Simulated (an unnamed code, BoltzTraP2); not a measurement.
# RbH: band edges, effective masses and transport

Wanted: the gap, valleys, effective masses and constant-relaxation-time transport of RbH.

Program: the unnamed code. Level of theory: DFT LDA, scalar-relativistic, plane waves, PAW. Results are calculated unless marked as measured.

The database entry behind the starting cell differs from later determinations by our own check (0.1 to 0.3 % short, probably kX units), so it need not match the best structure at ambient conditions.

## Step 1: The structure

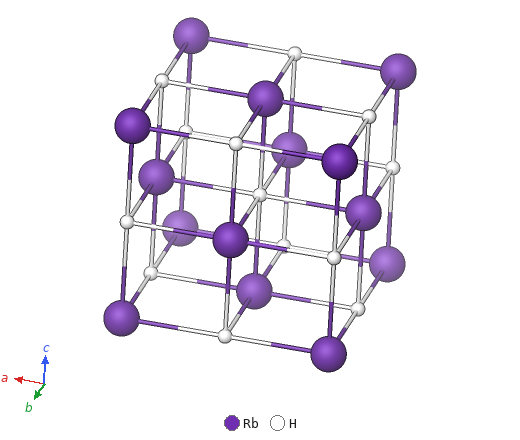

The starting structure, seen from a free direction (rubidium purple, hydrogen white). This picture shows the conventional cell, with its axes. Some periodic images of atoms are drawn too.

## Step 2: A first look on a coarse mesh

A cheap first run: it tells metal from semiconductor and sets the mesh and the occupations of what follows.

The input, input.yaml:

```yaml
crystal:
  lattice:
    - [0.0, 3.0185, 3.0185]
    - [3.0185, 0.0, 3.0185]
    - [3.0185, 3.0185, 0.0]
  atoms:
    - { symbol: Rb, position: [0.0, 0.0, 0.0] }
    - { symbol: H, position: [0.5, 0.5, 0.5] }
kpoints:
  mp_grid: { grid: [6, 6, 6] }
hamiltonian:
  xc: lda
scf:
  occupations: { method: gaussian, width: 0.1 }
output:
  forces: true
  stress: true
  eigenvalues: true
```

The run is started by

```console
$ dft run input.yaml --threads 2 --pin off --max-ram 5120MiB --backend cpu --events-out ev --progress --plain --runs-dir out
```

Numbers of over 12 decimals in the logs are rounded to 6 here.

The log of the run:

```text
Engine: dft, aarch64-unknown-linux-gnu
Pseudopotentials: kind: paw
Pseudopotential: Rb, paw, valence charge 9, recommended cutoff 420 eV (normal), Rb.paw
Pseudopotential: H, paw, valence charge 1, recommended cutoff 420 eV (normal), H.paw
Functional definition: SPW92
  exchange = slater_x
  correlation = pw_c
Crystal: 2 atoms, lattice volume = 55.005 Å³
Basis set: ecut = 420 eV, 1067 PW (Γ)
Bands: 9, of which v1, the nominal top of the filled ones, is band 5 counted from 1 (4 counted from 0)
Symmetry: 48 space group operations
Space group: Fm-3m (ITA 225), of the structure as read, at distance tolerance 3.8e-5 Å
k-points: 16 of 216
Non-local potential: Rb, projectors of the file, l = 0: 3, l = 1: 2, l = 2: 2
Non-local potential: H, projectors of the file, l = 0: 2, l = 1: 1
PAW form: soft (Blöchl's): semilocal exchange-correlation on the pseudo side does not see the compensation charge
PAW frozen core: Rb, regenerated for the run's functional, and the local potential with it (the file was generated under x = pbe(κ = 0.804, μ = 0.219515), c = pbe(β = 0.066725))
PAW one-centre angular grid: Rb, 110 points (default); XC on 64 Gauss nodes
PAW one-centre angular grid: H, 110 points (default); XC on 64 Gauss nodes
Initial density: superposition of atomic densities (neutral atoms: chi_scale 0, normalization atom), corrected by the library's trained network
Initial wavefunctions: pseudopotential atomic-orbital guess
Functional: x = slater, c = lda
SCF iter   1: F=—  HF=-3186.766299 eV  |F-HF|=—  |Δ(HF+E_count)|=         —  Δρ=8.88e-3  dr2=4.44e-2  ethr=1.77e-3  ⟨swp⟩=6.9  Hψ=1188  notcnv=0
preconditioner: auto → none  [insulator: Δε(μ)=2.332 eV  Ē_g=13.774 eV  σ=0.100 eV  W_gap=1.00  n_scr=8 (ndim 8)  ℏωp=14.2 eV  f_vac=0.027  D(μ)=0.00/eV (n_scr^D=0)  ε∞_Penn≈2.1]
SCF iter   2: F=—  HF=-3186.751935 eV  |F-HF|=—  |Δ(HF+E_count)|=   1.44e-2  Δρ=1.82e-3  dr2=1.20e-3  ethr=4.44e-4  ⟨swp⟩=1.4  Hψ=283  notcnv=0
SCF iter   3: F=—  HF=-3186.751687 eV  |F-HF|=—  |Δ(HF+E_count)|=   2.48e-4  Δρ=5.85e-4  dr2=8.92e-5  ethr=1.20e-5  ⟨swp⟩=1.9  Hψ=158  notcnv=0
SCF iter   4: F=—  HF=-3186.751672 eV  |F-HF|=—  |Δ(HF+E_count)|=   1.58e-5  Δρ=4.93e-5  dr2=5.00e-7  ethr=8.92e-7  ⟨swp⟩=2.0  Hψ=220  notcnv=0
iter 5 did not close the SCF: its close was put off for the readings that it lacked (scf_convergence_deferred on its scf_iter line)
SCF iter   5: F=-3186.751672 eV  HF=-3186.751672 eV  |F-HF|=1.99e-9  |Δ(HF+E_count)|=   1.43e-8  Δρ=5.72e-6  dr2=4.10e-9  ethr=5.00e-9  ⟨swp⟩=2.0  Hψ=204  notcnv=0
SCF iter   6: F=-3186.751672 eV  HF=-3186.751672 eV  |F-HF|=5.00e-11  |Δ(HF+E_count)|=   1.96e-9  Δρ=4.31e-7  dr2=7.73e-11  ethr=4.10e-11  ⟨swp⟩=2.5  Hψ=509  notcnv=0
SCF 1 converged in 6 iterations: F = -3186.751672 eV  dr2 = 7.73e-11
  greatest PAW one-centre occupation: 0.974 electrons in one spin orbital (limit 2), on the Rb atom at site 0 (counted from 0), in its partial waves of l = 0
SCF converged after 6 iterations
Free energy (F): -3186.751672 eV
Harris-Foulkes:  -3186.751672 eV  (|F-HF|=5.00e-11)
Internal energy: -3186.751672 eV  (E = F + TS)
E sigma→0 (E₀):  -3186.751672 eV
Fermi energy:    3.208082 eV
--- Per-component energies (eV) ---
  E_band       = -95.298450
  E_kinetic    = 204.840794
  E_local      = -583.681970  (includes V_loc(G=0)·N_el)
  E_nonlocal   = 178.646644
  E_hartree    = 146.158582
  E_xc         = -137.266647
  E_vxc        = -147.084844  (∫ρ·V_xc dr)
  E_paw        = -2523.951582  (= ΣΔE_a)
  E_vpaw       = -40.335047  (= ΣTr[D̂ρ^β])
  E_aug_tail   = -0.001014  (compensation charges beyond the density's cutoff)
  E_ewald      = -471.767737
  E_core_change = 0.271259  (= ΣΔE_core)
  E_smearing   = -0.000000  (= −TS)
  E_closure    = -0.000000  (closes the sum)
  Σ components = -3186.751672   (vs F -3186.751672, Δ=0.00e0)
--- Forces (eV/Å), atoms counted from 1 ---
  atom   1  Rb    -0.00000000    -0.00000000    -0.00000000
  atom   2  H      0.00000000    -0.00000000    -0.00000000
  max |Σ_I F_I| component: 9.53e-31 eV/Å
--- Stress (GPa, compression-positive) ---
       -1.467071      -0.000000       0.000000
        0.000000      -1.467071       0.000000
        0.000000      -0.000000      -1.467071
  P = ⅓ Tr σ = -1.4671 GPa (-14.671 kbar)
--- Band table (eV; the first three rows and the last of 16) ---
  k-point 0: bands = ["-24.1911", "-8.0764", "-8.0764", "-8.0764", "-0.0608", "8.4836", "8.5328", "8.5328", "8.5328"]
  k-point 1: bands = ["-24.1813", "-8.2166", "-8.0911", "-8.0911", "0.3418", "7.2053", "8.5024", "8.6482", "8.6482"]
  k-point 2: bands = ["-24.1617", "-8.4761", "-8.1202", "-8.1202", "1.2817", "5.3983", "8.2329", "8.2329", "8.9369"]
  k-point 15: bands = ["-24.1392", "-8.4576", "-8.3174", "-8.2606", "1.4347", "6.3445", "6.7569", "8.2330", "11.1548"]
```

Run time: 0.84 s. Hardware: 2 threads of Arm Neoverse V2, shared host; peak memory 0.25 GiB.

This step gave:

| Property | Result |
| --- | --- |
| free energy | -3186.7517 eV |
| pressure | -1.467 GPa |
| energy per atom | -1593.3758 eV |
| volume per atom | 27.50 Å³ |
| VBM k | 0, 0, -0.5 |
| CBM k | 0, 0, -0.5 |
| gap on the ground-state mesh | 2.535 eV |
| direct gap on the ground-state mesh | 2.535 eV |

The cell starts stretched (-1.5 GPa), and the mesh shows a gap of 2.54 eV.

## Step 3: Relaxing the structure

Gaps and masses hang on the geometry, which is therefore relaxed at this level first.

input.yaml, the sections that differ from step 2:

```yaml
kpoints:
  mp_grid: { grid: [8, 8, 8] }
scf:
  occupations: { method: gaussian, width: 0.02 }
output:
  forces: true
  stress: true
  eigenvalues: true
  write_density: true
  write_potential: true
  elf: true
  volumetric_format: npy
relax:
  adjacent_minimum: "off"
  f_tol: 0.005
  max_steps: 80
  cell: { stress_tol: 0.05 }
# crystal, hamiltonian: as in step 2
```

The log of the run:

```text
[...]
Crystal: 2 atoms, lattice volume = 55.005 Å³
Basis set: ecut = 420 eV, 1067 PW (Γ)
Bands: 9, of which v1, the nominal top of the filled ones, is band 5 counted from 1 (4 counted from 0)
Symmetry: 48 space group operations
[...]
k-points: 29 of 512
[...]
SCF iter   1: F=—  HF=-3186.766374 eV  |F-HF|=—  |Δ(HF+E_count)|=         —  Δρ=8.84e-3  dr2=4.40e-2  ethr=1.77e-3  ⟨swp⟩=6.9  Hψ=2213  notcnv=0
[...]
SCF iter   6: F=-3186.751686 eV  HF=-3186.751686 eV  |F-HF|=7.00e-11  |Δ(HF+E_count)|=  6.82e-10  Δρ=4.24e-7  dr2=9.18e-11  ethr=4.64e-11  ⟨swp⟩=5.9  Hψ=1377  notcnv=0
SCF 1 converged in 6 iterations: F = -3186.751686 eV  dr2 = 9.18e-11
[...]
relax step   1: F+E_penalty+E_count = -3186.75168589 eV  Δ(F+E_penalty+E_count) = +0.000e0 eV  max|allowed force component| = 5.608e-31 eV/Å  Δτ_max = 0.0000 Å  P = -1.468 GPa  Ω = 55.005 Å³  (6 SCF iters, dr2 threshold 1.00e-7 eV, accepted)
Crystal: 2 atoms, lattice volume = 51.321 Å³
Basis set: ecut = 420 eV, 965 PW (Γ)
[...]
iter 1 solved again at ethr=8.27e-5 eV; its pass at ethr=3.10e-3 eV (dr2=8.27e-3 eV) is discarded
[...]
SCF iter   4: F=-3186.778394 eV  HF=-3186.778393 eV  |F-HF|=9.92e-8  |Δ(HF+E_count)|=   6.92e-6  Δρ=1.96e-5  dr2=1.48e-7  ethr=2.00e-9  ⟨swp⟩=10.0  Hψ=2247  notcnv=0
SCF 2 converged in 4 iterations: F = -3186.778394 eV  dr2 = 1.48e-7
relax step   2: F+E_penalty+E_count = -3186.77839353 eV  Δ(F+E_penalty+E_count) = -2.671e-2 eV  max|allowed force component| = 3.435e-30 eV/Å  Δτ_max = 0.0000 Å  P = -0.753 GPa  Ω = 51.321 Å³  energy of the carried Pulay correction = +6.762e-4 eV  (4 SCF iters, dr2 threshold 2.00e-7 eV, accepted)
Crystal: 2 atoms, lattice volume = 47.937 Å³
Basis set: ecut = 420 eV, 941 PW (Γ)
[...]
SCF iter   5: F=-3186.785723 eV  HF=-3186.785723 eV  |F-HF|=1.32e-9  |Δ(HF+E_count)|=   1.26e-7  Δρ=2.09e-6  dr2=2.16e-9  ethr=2.00e-9  ⟨swp⟩=10.5  Hψ=1894  notcnv=0
SCF 3 converged in 5 iterations: F = -3186.785723 eV  dr2 = 2.16e-9
relax step   3: F+E_penalty+E_count = -3186.78572314 eV  Δ(F+E_penalty+E_count) = -7.330e-3 eV  max|allowed force component| = 1.720e-31 eV/Å  Δτ_max = 0.0000 Å  P = +0.174 GPa  Ω = 47.937 Å³  energy of the carried Pulay correction = +1.340e-3 eV  (5 SCF iters, dr2 threshold 2.00e-7 eV, accepted)
[...]
relax step   4: F+E_penalty+E_count = -3186.78589733 eV  Δ(F+E_penalty+E_count) = -1.742e-4 eV  max|allowed force component| = 3.287e-32 eV/Å  Δτ_max = 0.0000 Å  P = -0.014 GPa  Ω = 48.536 Å³  energy of the carried Pulay correction = +1.219e-3 eV  (4 SCF iters, dr2 threshold 7.53e-8 eV, accepted)
[...]
SCF iter   4: F=-3186.785033 eV  HF=-3186.785033 eV  |F-HF|=9.09e-13  |Δ(HF+E_count)|=   1.66e-9  Δρ=2.95e-7  dr2=1.50e-11  ethr=1.00e-12  ⟨swp⟩=6.2  Hψ=1425  notcnv=0
SCF 5 converged in 4 iterations: F = -3186.785033 eV  dr2 = 1.50e-11
relax step   5: F+E_penalty+E_count = -3186.78503271 eV  Δ(F+E_penalty+E_count) = +8.646e-4 eV  max|allowed force component| = 2.958e-31 eV/Å  Δτ_max = 0.0000 Å  P = -0.031 GPa  Ω = 48.536 Å³  stress off target by 3.08e-2 GPa  SCF on the basis re-selected at this cell (its energy is not comparable with the rows above)  (4 SCF iters)
basis re-selected at this cell: Δ(F+E_penalty+E_count) = +8.646e-4 eV, ΔP = -0.017 GPa vs the last step (what re-selecting the basis moved, of the pressure what is left beyond the Pulay correction that the steps carried, after the strain that the cell walked since its last selection, with what the two solves' SCF thresholds leave and, on support functions, any second-order correction that the steps lacked; it is no m [...]
SCF converged after 4 iterations
Free energy (F): -3186.785033 eV
[...]
Internal energy: -3186.785033 eV  (E = F + TS)
E sigma→0 (E₀):  -3186.785033 eV
Fermi energy:    4.084936 eV
[...]
--- Stress (GPa, compression-positive) ---
       -0.030813       0.000000      -0.000000
        0.000000      -0.030813       0.000000
       -0.000000       0.000000      -0.030813
  P = ⅓ Tr σ = -0.0308 GPa (-0.308 kbar)
--- Band table (eV; the first three rows and the last of 29) ---
[...]
--- Relaxed structure (4 steps of the walk, 4 accepted, 1 SCFs on fresh bases) ---
  F+E_penalty+E_count = -3186.78503271 eV   max|allowed force component| = 2.958e-31 eV/Å   (the final SCF, on the basis selected at the relaxed cell)
  cell:  # Å, volume = 48.5361 Å³
    - [0, 2.895198, 2.895198]
    - [2.895198, 0, 2.895198]
    - [2.895198, 2.895198, 0]
  atoms:
    - { symbol: Rb, position: [0, 0, 0] }
    - { symbol: H, position: [0.5, 0.5, 0.5] }
```

It took 2.5 s on 2 threads; peak memory 0.28 GiB; 4.6 s of CPU time.

Step by step:

| step | energy less that of the first step (eV) | largest force component (eV/Å) | pressure (GPa) | volume (Å³) |
| --- | --- | --- | --- | --- |
| 1 | 0.0000 | 0.0000 | -1.47 | 55.01 |
| 2 | -0.0267 | 0.0000 | -0.75 | 51.32 |
| 3 | -0.0340 | 0.0000 | 0.17 | 47.94 |
| 4 | -0.0342 | 0.0000 | -0.01 | 48.54 |
| 5* | -0.0333 | 0.0000 | -0.03 | 48.54 |

Relaxation steps marked * repeat the geometry before them on a plane-wave basis chosen anew for their cell, so energy and pressure can jump there.

The run keeps the 48 symmetry operations that it works with, so distortions that break them were not tested.

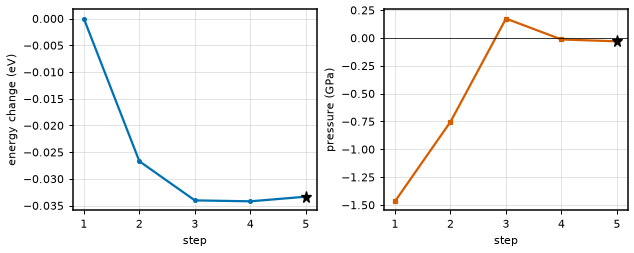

Energy and pressure along the relaxation. Stars mark steps on a basis chosen anew.

| conventional cell, symmetrised | before | after | change |
| --- | --- | --- | --- |
| a (Å) | 6.037 | 5.790 | -4.1 % |
| b (Å) | 6.037 | 5.790 | -4.1 % |
| c (Å) | 6.037 | 5.790 | -4.1 % |
| volume (Å³/atom) | 27.50 | 24.27 | -11.8 % |

Final coordinates:

```xyz
2
Lattice="0.0000 2.8952 2.8952 2.8952 0.0000 2.8952 2.8952 2.8952 0.0000" Properties=species:S:1:pos:R:3 pbc="T T T"
Rb    0.0000    0.0000    0.0000
H     2.8952    2.8952    2.8952
```

This step gave:

```
free energy                         : -3186.7850 eV
pressure                            : -0.03081 GPa
energy per atom                     : -1593.3925 eV
volume per atom                     : 24.27 Å³
gap on the ground-state mesh        : 2.428 eV
direct gap on the ground-state mesh : 2.428 eV
```

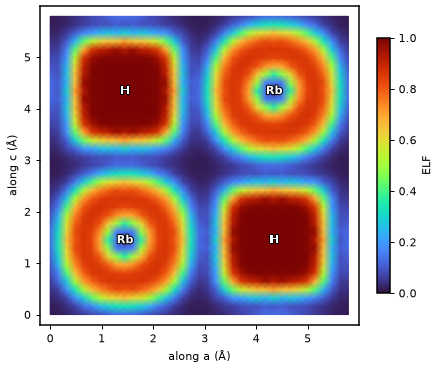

ELF in the ac plane of the conventional cell at fractional y = 0.000, with atoms of Rb and H within 0.2 Å of it. It is the smooth field of the valence electrons, not physical close to the nuclei. The map starts off the cell's origin, so that atoms lie inside it.

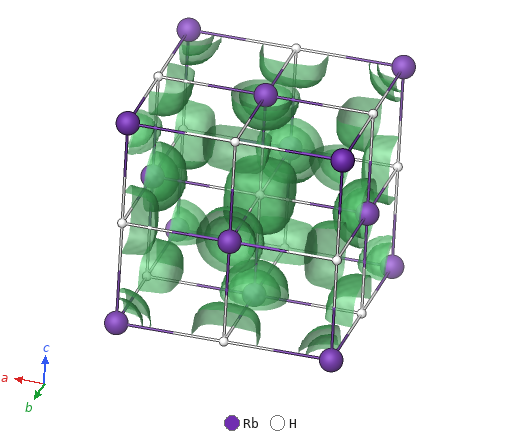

Surface of ELF = 0.85.

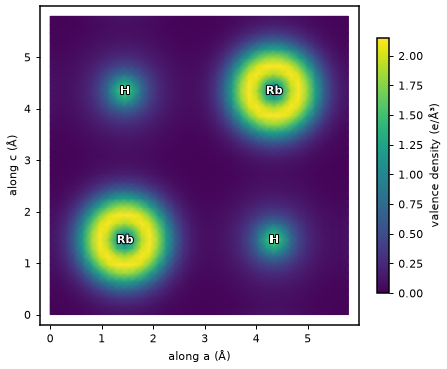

Valence density in the ac plane of the conventional cell at fractional y = 0.000, with atoms of Rb and H within 0.2 Å of it. It is the smooth field of the valence electrons, not physical close to the nuclei. The map starts off the cell's origin, so that atoms lie inside it.

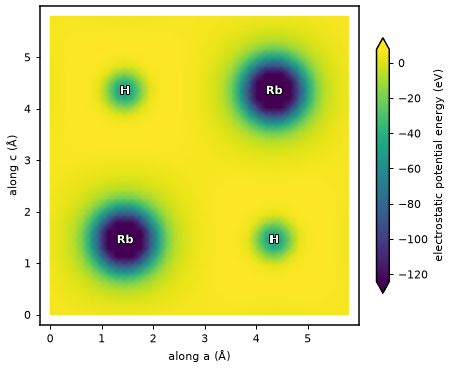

Electrostatic potential energy in the ac plane of the conventional cell at fractional y = 0.000, with atoms of Rb and H within 0.2 Å of it. With pseudopotentials it is smooth inside the atoms' cores, unlike the true potential. The map starts off the cell's origin, so that atoms lie inside it.

The cell shrank by 11.8 % in volume.

## Step 4: Relaxing the structure

This relaxation starts from the cell in which the run before ended, with a plane-wave basis chosen for that cell.

input.yaml, the sections that differ from step 3:

```yaml
crystal:
  lattice:
    - [0.0, 2.8951978169, 2.8951978169]
    - [2.8951978169, 0.0, 2.8951978169]
    - [2.8951978169, 2.8951978169, 0.0]
  atoms:
    - { symbol: Rb, position: [0.0, 0.0, 0.0] }
    - { symbol: H, position: [0.5, 0.5, 0.5] }
output:
  forces: true
  stress: true
  eigenvalues: true
# kpoints, hamiltonian, scf, relax: as in step 3
```

The log of the run:

```text
[...]
Crystal: 2 atoms, lattice volume = 48.536 Å³
Basis set: ecut = 420 eV, 941 PW (Γ)
Bands: 9, of which v1, the nominal top of the filled ones, is band 5 counted from 1 (4 counted from 0)
Symmetry: 48 space group operations
[...]
k-points: 29 of 512
[...]
P = ⅓ Tr σ = -0.0308 GPa (-0.308 kbar)
--- Band table (eV; the first three rows and the last of 29) ---
[...]
--- Relaxed structure (1 steps of the walk, 1 accepted, 1 SCFs on fresh bases) ---
[...]
cell:  # Å, volume = 48.5361 Å³
    - [0.0, 2.8951978169, 2.8951978169]
    - [2.8951978169, 0.0, 2.8951978169]
    - [2.8951978169, 2.8951978169, 0.0]
  atoms:
    - { symbol: Rb, position: [0.0, 0.0, 0.0] }
    - { symbol: H, position: [0.5, 0.5, 0.5] }
[key lines of the parts left out:]
SCF converged after 3 iterations
Free energy (F): -3186.785033 eV
Fermi energy:    4.084936 eV
```

The job ended after 1.8 s (2 threads; peak memory 0.27 GiB; 2 s of CPU time).

Little changed from the start: no atom moved by 0.005 Å and no cell edge by 0.1 %.

## Step 5: Tighter thresholds

The runs that follow take small differences, which need a base closer to rest than an ordinary relaxation gives.

input.yaml, the sections that differ from step 4:

```yaml
scf:
  occupations: { method: fixed }
relax:
  adjacent_minimum: "off"
  f_tol: 0.001
  max_steps: 60
  cell: { stress_tol: 0.01 }
# crystal, kpoints, hamiltonian, output: as in step 4
```

The log of the run:

```text
[...]
Crystal: 2 atoms, lattice volume = 48.536 Å³
Basis set: ecut = 420 eV, 941 PW (Γ)
Bands: 9, of which v1, the nominal top of the filled ones, is band 5 counted from 1 (4 counted from 0)
Symmetry: 48 space group operations
[...]
k-points: 29 of 512
[...]
P = ⅓ Tr σ = -0.0004 GPa (-0.004 kbar)
--- Band table (eV; the first three rows and the last of 29) ---
[...]
--- Relaxed structure (3 steps of the walk, 3 accepted, 1 SCFs on fresh bases) ---
[...]
cell:  # Å, volume = 48.4354 Å³
    - [0, 2.893195, 2.893195]
    - [2.893195, 0, 2.893195]
    - [2.893195, 2.893195, 0]
  atoms:
    - { symbol: Rb, position: [0, 0, 0] }
    - { symbol: H, position: [0.500000, 0.500000, 0.500000] }
[key lines of the parts left out:]
SCF converged after 5 iterations
Free energy (F): -3186.785043 eV
Fermi energy:    2.887742 eV
```

Elapsed: 1.8 s, on 2 threads; peak memory 0.27 GiB.

Little changed from the start: no atom moved by 0.005 Å and no cell edge by 0.1 %.

Numbers from this step:

- pressure: -3.53e-4 GPa
- volume per atom: 24.22 Å³
- gap on the ground-state mesh: 2.426 eV
- direct gap on the ground-state mesh: 2.426 eV

## Step 6: Bands over the whole zone

Transport needs the bands over the whole zone. They are solved at fixed density on 20×20×20 points, with empty bands.

The input, input.yaml:

```yaml
crystal:
  lattice:
    - [0.0, 2.8931945461, 2.8931945461]
    - [2.8931945461, 0.0, 2.8931945461]
    - [2.8931945461, 2.8931945461, 0.0]
  atoms:
    - { symbol: Rb, position: [0.0, 0.0, 0.0] }
    - { symbol: H, position: [0.5, 0.5, 0.5] }
kpoints:
  mp_grid: { grid: [8, 8, 8] }
  band_path:
    path:
      - [[0.0, 0.0, 0.0], [0.5, 0.0, 0.5], [0.625, 0.25, 0.625]]
      - [[0.375, 0.375, 0.75], [0.0, 0.0, 0.0], [0.5, 0.5, 0.5], [0.5, 0.25, 0.75], [0.5, 0.0, 0.5]]
    npoints: 8
hamiltonian:
  xc: lda
scf:
  occupations: { method: gaussian, width: 0.01 }
  n_extra_bands: 8
output:
  eigenvalues: true
  boltztrap: { nscf_kmesh: [20, 20, 20] }
checkpoint:
  read: start.run
  write: ck
  compress: false
  write_wavefunctions: false
  write_every: 100000
```

The log of the run:

```text
[...]
Crystal: 2 atoms, lattice volume = 48.435 Å³
Basis set: ecut = 420 eV, 941 PW (Γ)
Bands: 13, of which v1, the nominal top of the filled ones, is band 5 counted from 1 (4 counted from 0)
Symmetry: 48 space group operations
[...]
k-points: 29 of 512
[...]
SCF iter   1: F=—  HF=-3186.785043 eV  |F-HF|=—  |Δ(HF+E_count)|=         —  Δρ=2.70e-7  dr2=2.05e-11  ethr=3.51e-7  ⟨swp⟩=3.2  Hψ=3978  notcnv=0
eigensolver tolerance schedule: the retry pair's looser diagonalisation over-reported the residual by 1709912.95 of it (diagonalisation noise at an unbounded share of the residual, at the tolerance the schedule requests for it); recorded, not acted on — ethr = c·dr2/N_el stays at c = 1.0e-1
[...]
SCF iter   2: F=-3186.785043 eV  HF=-3186.785043 eV  |F-HF|=3.64e-12  |Δ(HF+E_count)|=   1.40e-8  Δρ=1.60e-7  dr2=8.64e-12  ethr=1.00e-12  ⟨swp⟩=6.5  Hψ=1579  notcnv=0
SCF 1 converged in 2 iterations: F = -3186.785043 eV  dr2 = 8.64e-12
[...]
NSCF: frozen V_eff on 50 k-points
[...]
SCF converged after 2 iterations
Free energy (F): -3186.785043 eV
[...]
Internal energy: -3186.785043 eV  (E = F + TS)
E sigma→0 (E₀):  -3186.785043 eV
Fermi energy:    4.100618 eV
[...]
--- Band table (eV; the first three rows and the last of 29) ---
  k-point 0: bands = [... 1 lower, -7.0523, -7.0523, -7.0523, 0.5717, 9.5356, 9.5356, 9.5356, 10.0056, ... 4 higher]
  k-point 1: bands = [... 1 lower, -7.1771, -7.0645, -7.0645, 0.8501, 8.7589, 9.6505, 9.6505, 9.8087, ... 4 higher]
  k-point 2: bands = [... 1 lower, -7.4568, -7.0938, -7.0938, 1.5593, 7.2478, 9.5124, 9.5124, 9.9164, ... 4 higher]
  k-point 28: bands = [... 1 lower, -7.5029, -7.5029, -7.3299, 2.2622, 7.5773, 7.5773, 8.9975, 13.2040, ... 4 higher]
```

It took 2.9 s on 2 threads; peak memory 0.31 GiB; 5.6 s of CPU time.

The electronic bands at the labelled points (eV, zero at the Fermi level of the run; v1 is the highest filled band, c1 the lowest empty one):

| point | v1 | c1 | c2 | c3 | c4 |
| --- | --- | --- | --- | --- | --- |
| Γ | -3.53 | 5.43 | 5.43 | 5.43 | 5.91 |
| X | -2.30 | 2.83 | 4.26 | 8.01 | 8.01 |
| U | -1.88 | 2.83 | 3.86 | 6.32 | 6.71 |
| jump to K | -1.88 | 2.83 | 3.86 | 6.32 | 6.71 |
| Γ | -3.53 | 5.43 | 5.43 | 5.43 | 5.91 |
| L | -1.21 | 1.21 | 4.82 | 4.82 | 6.94 |
| W | -1.84 | 3.48 | 3.48 | 4.90 | 9.10 |
| X | -2.30 | 2.83 | 4.26 | 8.01 | 8.01 |

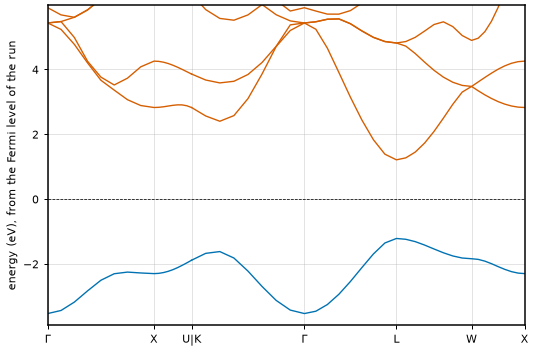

Electronic bands along the path; lines of filled and empty bands in two colours.

The path shows a direct gap of 2.43 eV (valence top at L, conduction bottom at L).

(Part 1 of 2 ends here.)

[Launcher and loader lines and one remark on files are left out of these logs.]

[Logs are printed without paths, hosts, clocks, repeated set-up lines and the standing remarks that a program may print on its own settings, such as how far it seeks lower states.]

[Hosts, paths, dates, database ids (printed as entryN), source tags and the programs' standing remarks are cut or masked in the printed files.]
